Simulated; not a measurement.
# Geometry relaxation of Al$_{16}$Ga$_{16}$As$_{31}$S (part 1 of 4)

- system: Al$_{16}$Ga$_{16}$As$_{31}$S (defect cell, 64 atoms in the cell)
- method: DFT PBE, scalar-relativistic, plane waves, PAW, spin-polarised

The structure derives from a Materials Project entry.

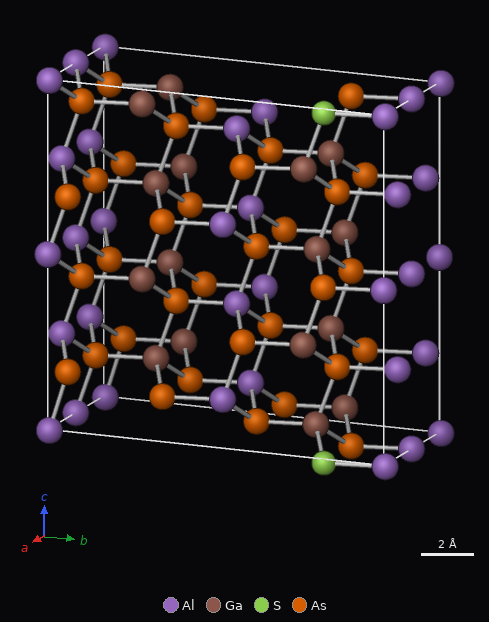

The structure as given in the input (ball-and-stick view of the cell of the calculation, seen slightly off an axis). An atom can appear more than once, as a periodic image.

Input file:
```yaml
crystal:
  lattice:
    - [-8.022645, 0.0, 1.0e-06]
    - [2.005661, 1.157969, -13.091757]
    - [1.0e-06, -13.895629, 1.0e-06]
  atoms:
    - { symbol: Al, position: [0.62509, 0.500361, 0.87503] }
    - { symbol: Al, position: [0.12509, 0.500361, 0.87503] }
    - { symbol: Al, position: [0.37509, 0.500361, 0.62503] }
    - { symbol: Al, position: [0.25009, 0.000361, 0.75003] }
    - { symbol: Al, position: [0.87509, 0.500361, 0.62503] }
    - { symbol: Al, position: [0.75009, 0.000361, 0.75003] }
    - { symbol: Al, position: [0.12509, 0.500361, 0.37503] }
    - { symbol: Al, position: [9.0e-05, 0.000361, 0.50003] }
    - { symbol: Al, position: [0.62509, 0.500361, 0.37503] }
    - { symbol: Al, position: [0.50009, 0.000361, 0.50003] }
    - { symbol: Al, position: [0.87509, 0.500361, 0.12503] }
    - { symbol: Al, position: [0.75009, 0.000361, 0.25003] }
    - { symbol: Al, position: [0.37509, 0.500361, 0.12503] }
    - { symbol: Al, position: [0.25009, 0.000361, 0.25003] }
    - { symbol: Al, position: [0.50009, 0.000361, 3.0e-05] }
    - { symbol: Al, position: [0.0031888153, 0.0054484413, -0.0023552457], spin: 0.5 }
    - { symbol: Ga, position: [0.812452, 0.249808, 0.937484] }
    - { symbol: Ga, position: [0.312452, 0.249808, 0.937484] }
    - { symbol: Ga, position: [0.562452, 0.249808, 0.687484] }
    - { symbol: Ga, position: [0.437452, 0.749808, 0.812484] }
    - { symbol: Ga, position: [0.062452, 0.249808, 0.687484] }
    - { symbol: Ga, position: [0.9381161758, 0.7518566845, 0.8155857503], spin: 0.5 }
    - { symbol: Ga, position: [0.312452, 0.249808, 0.437484] }
    - { symbol: Ga, position: [0.187452, 0.749808, 0.562484] }
    - { symbol: Ga, position: [0.812452, 0.249808, 0.437484] }
    - { symbol: Ga, position: [0.687452, 0.749808, 0.562484] }
    - { symbol: Ga, position: [0.062452, 0.249808, 0.187484] }
    - { symbol: Ga, position: [0.937452, 0.749808, 0.312484] }
    - { symbol: Ga, position: [0.562452, 0.249808, 0.187484] }
    - { symbol: Ga, position: [0.437452, 0.749808, 0.312484] }
    - { symbol: Ga, position: [0.6906502872, 0.7470689691, 0.0619711839], spin: 0.5 }
    - { symbol: Ga, position: [0.1918276622, 0.7505722255, 0.0624902458], spin: 0.5 }
    - { symbol: S, position: [0.9490794248, 0.8136315601, 0.9827708176], spin: 0.5 }
    - { symbol: As, position: [0.453183, 0.812732, 0.984394] }
    - { symbol: As, position: [0.703183, 0.812732, 0.734394] }
    - { symbol: As, position: [0.578183, 0.312732, 0.859394] }
    - { symbol: As, position: [0.203183, 0.812732, 0.734394] }
    - { symbol: As, position: [0.078183, 0.312732, 0.859394] }
    - { symbol: As, position: [0.453183, 0.812732, 0.484394] }
    - { symbol: As, position: [0.328183, 0.312732, 0.609394] }
    - { symbol: As, position: [0.953183, 0.812732, 0.484394] }
    - { symbol: As, position: [0.828183, 0.312732, 0.609394] }
    - { symbol: As, position: [0.203183, 0.812732, 0.234394] }
    - { symbol: As, position: [0.078183, 0.312732, 0.359394] }
    - { symbol: As, position: [0.703183, 0.812732, 0.234394] }
    - { symbol: As, position: [0.578183, 0.312732, 0.359394] }
    - { symbol: As, position: [0.828183, 0.312732, 0.109394] }
    - { symbol: As, position: [0.328183, 0.312732, 0.109394] }
    - { symbol: As, position: [0.765524, 0.062096, 0.921841] }
    - { symbol: As, position: [0.265524, 0.062096, 0.921841] }
    - { symbol: As, position: [0.515524, 0.062096, 0.671841] }
    - { symbol: As, position: [0.390524, 0.562096, 0.796841] }
    - { symbol: As, position: [0.015524, 0.062096, 0.671841] }
    - { symbol: As, position: [0.890524, 0.562096, 0.796841] }
    - { symbol: As, position: [0.265524, 0.062096, 0.421841] }
    - { symbol: As, position: [0.140524, 0.562096, 0.546841] }
    - { symbol: As, position: [0.765524, 0.062096, 0.421841] }
    - { symbol: As, position: [0.640524, 0.562096, 0.546841] }
    - { symbol: As, position: [0.015524, 0.062096, 0.171841] }
    - { symbol: As, position: [0.890524, 0.562096, 0.296841] }
    - { symbol: As, position: [0.515524, 0.062096, 0.171841] }
    - { symbol: As, position: [0.390524, 0.562096, 0.296841] }
    - { symbol: As, position: [0.640524, 0.562096, 0.046841] }
    - { symbol: As, position: [0.140524, 0.562096, 0.046841] }
magnetization:
  spin_polarized: true
basis:
  ecutwfc: 420
  fft_grid_basis: typed
kpoints:
  mp_grid: { grid: [2, 1, 1] }
hamiltonian:
  xc: pbe
  pseudopotentials: { kind: paw }
scf:
  occupations: { method: gaussian, width: 0.05 }
output:
  forces: true
  stress: false
  eigenvalues: false
  bader: false
  write_density: false
  volumetric_format: npy
  populations: true
relax:
  adjacent_minimum: "off"
  max_steps: 30
  f_tol: 0.05
```

Hardware: 8 threads of Intel Xeon @ 2.50GHz (Skylake/Cascade Lake), 189 GiB of memory available, shared host.

Launch command:
```bash
dft run input.yaml --threads 8 --pin off --max-ram 16384MiB --backend cpu --events-out ev --progress --plain --runs-dir out
```

The program's output:
```
settings of this run that can trade accuracy for cost: output.eigenvalues: false. Do not mix this run's numbers with those of runs without the same settings; the input reference describes each key
Engine: dft, x86_64-unknown-linux-gnu
Pseudopotentials: kind: paw
Pseudopotential: Al, paw, valence charge 3, recommended cutoff 420 eV (normal), Al.paw
Pseudopotential: Ga, paw, valence charge 13, recommended cutoff 420 eV (normal), Ga.paw
Pseudopotential: S, paw, valence charge 6, recommended cutoff 420 eV (normal), S.paw
Pseudopotential: As, paw, valence charge 15, recommended cutoff 420 eV (normal), As.paw
Functional definition: PBE
  parameter kappa = 0.804
  parameter beta = 0.06672455060314922
  exchange = pbe_x(kappa = kappa, mu = beta*pi^2/3)
  correlation = pbe_c(beta = beta)
Crystal: 64 atoms, lattice volume = 1459.465 Å³
Basis set: ecut = 420 eV, 28541 PW (Γ), exchange–correlation on 108×180×192 points (8 copies of the dense FFT grid, shifted against one another)
Bands: 438, of which v1, the nominal top of the filled ones, is band 364 counted from 1 (363 counted from 0)
Symmetry: 1 space group operations
Space group: P1 (ITA 1), of the structure as read, at distance tolerance 1.1e-4 Å
Magnetic group: BNS 1.1 (UNI 1), of the structure as read, at distance tolerance 1.1e-4 Å
k-points: 2
Non-local potential: Al, projectors of the file, l = 0: 2, l = 1: 2, l = 2: 1
Non-local potential: Ga, projectors of the file, l = 0: 2, l = 1: 2, l = 2: 3, l = 3: 1
Non-local potential: S, projectors of the file, l = 0: 2, l = 1: 2, l = 2: 2
Non-local potential: As, projectors of the file, l = 0: 2, l = 1: 2, l = 2: 3, l = 3: 1
PAW form: soft (Blöchl's): semilocal exchange-correlation on the pseudo side does not see the compensation charge
PAW one-centre angular grid: Al, 110 points (default); XC on 64 Gauss nodes
PAW one-centre angular grid: Ga, 590 points (default); XC on 64 Gauss nodes
PAW one-centre angular grid: S, 110 points (default); XC on 64 Gauss nodes
PAW one-centre angular grid: As, 590 points (default); XC on 64 Gauss nodes
Initial density: superposition of atomic densities (chi_scale 0.1, normalization cell, long waves kept (reshape's long-wave potential 0.28 eV rms))
Starting moments: Σ|m| = 2.5 μB on 5 of 64 sites
Initial wavefunctions: pseudopotential atomic-orbital guess
Functional: x = pbe(κ = 0.804, μ = 0.2195149727645171), c = pbe(β = 0.06672455060314922)
SCF iter   1: F=—  HF=-220603.821424 eV  |F-HF|=—  |Δ(HF+E_count)|=         —  Δρ=2.21e-2 (↑2.21e-2 ↓2.21e-2)  dr2=3.75e1  dr2_m=1.56e0  M=0.000 μB ∫|m|=0.324 μB  β_m=0.30  ethr=3.10e-3  ⟨swp⟩=6.0  Hψ=6705  notcnv=0  defer=12
preconditioner: auto → Resta (q_TF=auto, 2.429 Å⁻¹)  ε∞=3.7  [insulator: Δε(μ)=0.485 eV  Ē_g=12.134 eV  σ=0.050 eV  W_gap=1.00  n_scr=358 (ndim 8)  ℏωp=19.8 eV  f_vac=0.000  D(μ)=0.00/eV (n_scr^D=0)  ε∞_Penn≈3.7]
spin=Collinear: Resta preconditioning applied to the charge; magnetization (m = ρ↑ − ρ↓) channel mixes plain (no charge-response kernel on spin).
SCF iter   2: F=—  HF=-220598.892484 eV  |F-HF|=—  |Δ(HF+E_count)|=    4.93e0  Δρ=1.63e-2 (↑1.57e-2 ↓1.63e-2)  dr2=1.55e1  dr2_m=7.81e-1  M=0.000 μB ∫|m|=0.256 μB  β_m=0.30  ethr=3.10e-3  ⟨swp⟩=2.5  Hψ=2056  notcnv=0  defer=262
SCF iter   3: F=—  HF=-220595.905550 eV  |F-HF|=—  |Δ(HF+E_count)|=    2.99e0  Δρ=7.94e-3 (↑7.26e-3 ↓7.94e-3)  dr2=2.25e0  dr2_m=3.90e-1  M=0.000 μB ∫|m|=0.208 μB  β_m=0.30  ethr=2.13e-3  ⟨swp⟩=4.0  Hψ=4083  notcnv=0  defer=272
SCF iter   4: F=—  HF=-220595.731586 eV  |F-HF|=—  |Δ(HF+E_count)|=   1.74e-1  Δρ=4.41e-3 (↑4.41e-3 ↓3.90e-3)  dr2=2.81e-1  dr2_m=1.95e-1  M=0.000 μB ∫|m|=0.158 μB  β_m=0.30  ethr=3.10e-4  ⟨swp⟩=3.8  Hψ=2518  notcnv=0  defer=270
SCF iter   5: F=—  HF=-220595.747837 eV  |F-HF|=—  |Δ(HF+E_count)|=   1.63e-2  Δρ=2.99e-3 (↑2.99e-3 ↓2.92e-3)  dr2=9.67e-2  dr2_m=9.71e-2  M=0.000 μB ∫|m|=0.121 μB  β_m=0.30  ethr=3.86e-5  ⟨swp⟩=2.2  Hψ=2744  notcnv=0  defer=268
SCF iter   6: F=—  HF=-220595.794431 eV  |F-HF|=—  |Δ(HF+E_count)|=   4.66e-2  Δρ=1.99e-3 (↑1.90e-3 ↓1.99e-3)  dr2=1.25e-2  dr2_m=4.85e-2  M=0.000 μB ∫|m|=0.092 μB  β_m=0.30  ethr=1.33e-5  ⟨swp⟩=2.0  Hψ=2177  notcnv=0  defer=268
SCF iter   7: F=—  HF=-220595.807159 eV  |F-HF|=—  |Δ(HF+E_count)|=   1.27e-2  Δρ=1.37e-3 (↑1.37e-3 ↓1.36e-3)  dr2=3.04e-3  dr2_m=2.43e-2  M=0.000 μB ∫|m|=0.071 μB  β_m=0.30  ethr=1.72e-6  ⟨swp⟩=2.0  Hψ=3140  notcnv=0  defer=268
Mixer restart at iter 7: flushing history
spin-set hold released at iteration 7 (site moments contracting): the magnetisation degrees of freedom join the quasi-Newton model from the next iteration; the mixer history was flushed
SCF iter   8: F=—  HF=-220595.810203 eV  |F-HF|=—  |Δ(HF+E_count)|=   3.04e-3  Δρ=9.73e-4 (↑9.73e-4 ↓9.63e-4)  dr2=1.42e-3  dr2_m=1.22e-2  M=0.000 μB ∫|m|=0.055 μB  β_m=0.65  ethr=4.19e-7  ⟨swp⟩=2.0  Hψ=1891  notcnv=0  defer=268
SCF iter   9: F=—  HF=-220595.814844 eV  |F-HF|=—  |Δ(HF+E_count)|=   4.64e-3  Δρ=5.70e-5 (↑4.83e-5 ↓5.70e-5)  dr2=4.26e-4  dr2_m=1.25e-5  M=0.000 μB ∫|m|=0.010 μB  β_m=0.61  ethr=1.96e-7  ⟨swp⟩=2.2  Hψ=2319  notcnv=0  defer=268
SCF iter  10: F=—  HF=-220595.814927 eV  |F-HF|=—  |Δ(HF+E_count)|=   8.26e-5  Δρ=3.15e-5 (↑3.15e-5 ↓3.15e-5)  dr2=5.23e-5  dr2_m=4.92e-6  M=0.000 μB ∫|m|=0.006 μB  β_m=0.80  ethr=8.60e-9  ⟨swp⟩=2.0  Hψ=5046  notcnv=0
SCF iter  11: F=—  HF=-220595.815042 eV  |F-HF|=—  |Δ(HF+E_count)|=   1.15e-4  Δρ=1.03e-5 (↑1.03e-5 ↓9.64e-6)  dr2=1.17e-5  dr2_m=2.15e-7  M=0.000 μB ∫|m|=0.002 μB  β_m=0.87  ethr=7.20e-9  ⟨swp⟩=3.0  Hψ=4676  notcnv=0
SCF iter  12: F=-220595.815054 eV  HF=-220595.815057 eV  |F-HF|=3.52e-6  |Δ(HF+E_count)|=   1.51e-5  Δρ=4.58e-6 (↑4.58e-6 ↓4.53e-6)  dr2=2.69e-6  dr2_m=2.10e-9  M=0.000 μB ∫|m|=0.000 μB  ethr=1.61e-9  ⟨swp⟩=1.0  Hψ=4706  notcnv=0
WARN: the starting moments were not kept: the SCF closed with an absolute magnetisation of 1.0e-4 μB, where they sum to 2.5 μB in size (5 sites). That is at most 0.1 of that sum. Measured as dr2_m measures the in/out step, that magnetisation stands 1.1e-10 eV from none, at or under the dr2_threshold of 6.3e-5 eV: it is no larger than a step whose dr2_m would equal this threshold. The system may hold no moment; this SCF shows only that its start led to no more than that. To try another start: raise the starting moments (crystal.atoms[].spin, magnetization.per_species, magnetization.initial_magnetization, or on a non-collinear deck that types none of these the spinor_matrix: blocks that start its atoms; where the total moment is fixed, keep their sum and leave initial_magnetization as it is; typed ones take the place of any that the run laid by itself, positive ones on a crystal's lanthanoids without a Hubbard term where scf.initial_density.shell_occupations: [] is typed) or, if the notice of its spin-set hold's release reads "site moments contracting" or "site moments show no strong build", lengthen the hold (scf.mixing.spin_hold: { on: { confirm: 4 } }). Each may lead to a state that holds a moment. A second SCF, from the converged charge density, with the starting moments and any scf.initial_density.shell_occupations laid on it anew, would have followed, and was not run: the deck does not ask for one (magnetization.retry_lost_moments is false, the default). To let it run, set magnetization.retry_lost_moments: true and run the deck again, where that key's refused combinations let it; where memory then withholds it, that run's warning says so.
SCF 1 converged in 12 iterations: F = -220595.815054 eV  dr2 = 2.69e-6
  greatest PAW one-centre occupation: 0.999 electrons in one spin orbital (limit 2), on the As atom at site 33 (counted from 0), in its partial waves of l = 2
relax step   1: F+E_penalty+E_count = -220595.81505362 eV  Δ(F+E_penalty+E_count) = +0.000e0 eV  max|allowed force component| = 5.383e-1 eV/Å  Δτ_max = 0.0000 Å  (12 SCF iters, dr2 threshold 6.25e-5 eV, accepted)
Initial density: handed on by an earlier stage of this run
Starting moments: Σ|m| = 2.5 μB on 5 of 64 sites; this step starts from the density that it was given
Initial wavefunctions: those handed on with the density
iter 1 solved again at ethr=6.16e-6 eV; its pass at ethr=3.10e-3 eV (dr2=4.48e-2 eV) is discarded
SCF iter   1: F=—  HF=-220595.912709 eV  |F-HF|=—  |Δ(HF+E_count)|=         —  Δρ=1.79e-3 (↑1.18e-3 ↓1.79e-3)  dr2=4.85e-2  dr2_m=2.05e-2  M=0.000 μB ∫|m|=0.027 μB  β_m=0.30  ethr=6.16e-6  ⟨swp⟩=2.0  Hψ=4907  notcnv=0  defer=262
preconditioner: auto → Resta (q_TF=auto, 2.429 Å⁻¹)  ε∞=3.6  [insulator: Δε(μ)=0.549 eV  Ē_g=12.388 eV  σ=0.050 eV  W_gap=1.00  n_scr=358 (ndim 8)  ℏωp=19.8 eV  f_vac=0.032  D(μ)=0.00/eV (n_scr^D=0)  ε∞_Penn≈3.6]
spin=Collinear: Resta preconditioning applied to the charge; magnetization (m = ρ↑ − ρ↓) channel mixes plain (no charge-response kernel on spin).
SCF iter   2: F=—  HF=-220595.916046 eV  |F-HF|=—  |Δ(HF+E_count)|=   3.34e-3  Δρ=1.26e-3 (↑8.44e-4 ↓1.26e-3)  dr2=1.98e-2  dr2_m=1.02e-2  M=0.000 μB ∫|m|=0.021 μB  β_m=0.61  ethr=6.16e-6  ⟨swp⟩=2.0  Hψ=1827  notcnv=0  defer=262
SCF iter   3: F=—  HF=-220595.921796 eV  |F-HF|=—  |Δ(HF+E_count)|=   5.75e-3  Δρ=1.62e-4 (↑1.40e-4 ↓1.62e-4)  dr2=1.90e-3  dr2_m=1.14e-4  M=0.000 μB ∫|m|=0.006 μB  β_m=0.62  ethr=2.72e-6  ⟨swp⟩=2.0  Hψ=2298  notcnv=0  defer=262
SCF iter   4: F=—  HF=-220595.922024 eV  |F-HF|=—  |Δ(HF+E_count)|=   2.28e-4  Δρ=4.11e-5 (↑4.11e-5 ↓3.98e-5)  dr2=1.47e-4  dr2_m=1.36e-6  M=0.000 μB ∫|m|=0.002 μB  β_m=0.71  ethr=2.62e-7  ⟨swp⟩=2.0  Hψ=2428  notcnv=0  defer=262
SCF iter   5: F=—  HF=-220595.922048 eV  |F-HF|=—  |Δ(HF+E_count)|=   2.46e-5  Δρ=1.71e-5 (↑1.61e-5 ↓1.71e-5)  dr2=2.51e-5  dr2_m=6.50e-7  M=0.000 μB ∫|m|=0.001 μB  β_m=0.75  ethr=2.02e-8  ⟨swp⟩=2.0  Hψ=3074  notcnv=0  defer=262
SCF iter   6: F=-220595.922054 eV  HF=-220595.922055 eV  |F-HF|=1.02e-6  |Δ(HF+E_count)|=   6.41e-6  Δρ=6.32e-6 (↑6.00e-6 ↓6.32e-6)  dr2=3.76e-6  dr2_m=6.42e-8  M=0.000 μB ∫|m|=0.000 μB  ethr=2.49e-9  ⟨swp⟩=3.5  Hψ=4678  notcnv=0
the starting moments were not kept: the SCF closed with an absolute magnetisation of 2.6e-4 μB, where they sum to 2.5 μB in size (5 sites). That is at most 0.1 of that sum. Measured as dr2_m measures the in/out step, that magnetisation stands 1.2e-9 eV from none, at or under the dr2_threshold of 1.8e-5 eV: it is no larger than a step whose dr2_m would equal this threshold.
SCF 2 converged in 6 iterations: F = -220595.922054 eV  dr2 = 3.76e-6
relax step   2: F+E_penalty+E_count = -220595.92205386 eV  Δ(F+E_penalty+E_count) = -1.070e-1 eV  max|allowed force component| = 3.313e-1 eV/Å  Δτ_max = 0.0881 Å  (6 SCF iters, dr2 threshold 1.81e-5 eV, accepted)
```

Time and hardware: the run behind this (64 atoms in its input) needed 4.7 min of wall time on 8 threads of Intel Xeon at 2.5 GHz (Skylake/Cascade Lake). The machine was shared, so the time is rough. The program was a development build.
